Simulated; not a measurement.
# ZrO₂: p-type power factor against doping

ZrO₂ (space group I4₁/amd, No. 141), a = 3.998 Å and c = 10.654 Å, at 600 K. Bands from the unnamed code (r²SCAN, 12 × 12 × 12 k-points) were interpolated to a fine mesh. The Boltzmann equation is solved for rigid bands with a constant relaxation time τ. The cell was relaxed with PBEsol.

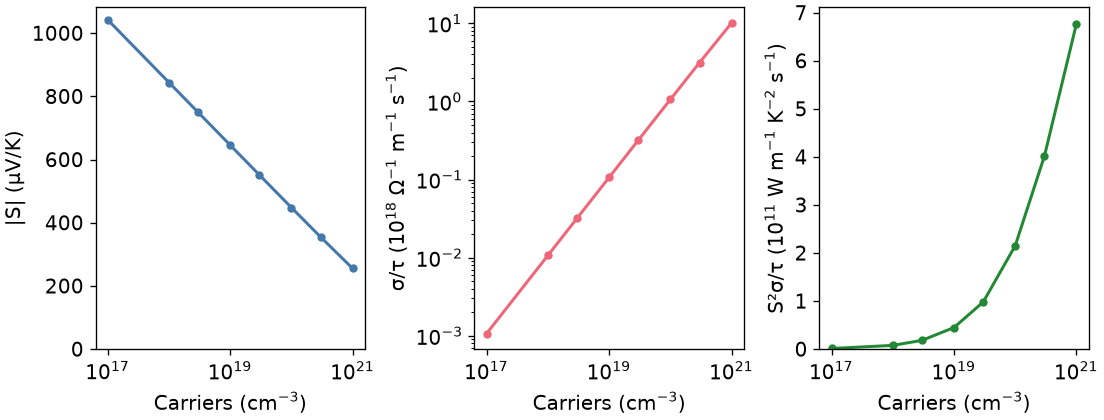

More holes conduct better but lower |S|; S²σ weighs the two. Here S²σ/τ still rises at 10²¹ cm⁻³, the heaviest doping shown, where |S| is 255 µV/K. To turn this into a power factor one needs τ, which these bands don't give: with τ = 10 fs it would be 68 µW cm⁻¹ K⁻². A crystal with so wide a gap can hardly be doped like this; the curves show what its bands alone would give. Holes in wide-gap oxides tend to be trapped, so they may not conduct in bands at all. The bands have no spin–orbit coupling, which in a crystal with Zr shifts and splits the band edges somewhat. This is not the usual form of ZrO₂, which has the space group P2₁/c.

Values given without a source come from calculations.

Measured cost of this study's runs, whether or not they are used above (unnamed code, r2SCAN, ZrO2, 6 atoms, k-mesh 8×8×8, cutoff 600 eV), all on 4 threads of Intel Xeon Platinum 8259CL at 2.50GHz (Skylake/Cascade Lake), shared host:

| run | dense mesh | runs | wall time |
| --- | --- | --- | --- |
| SCF | – | 1 | 8.1 s |
| SCF, dense-mesh levels and bands, from a saved state | 12×12×12 | 1 | 16 s |
| SCF and states at listed k-points, from a saved state | – | 2 | 5.8 to 13 s each |

Each time is that of one step. Some steps read the files of earlier runs, which need not all be listed here.
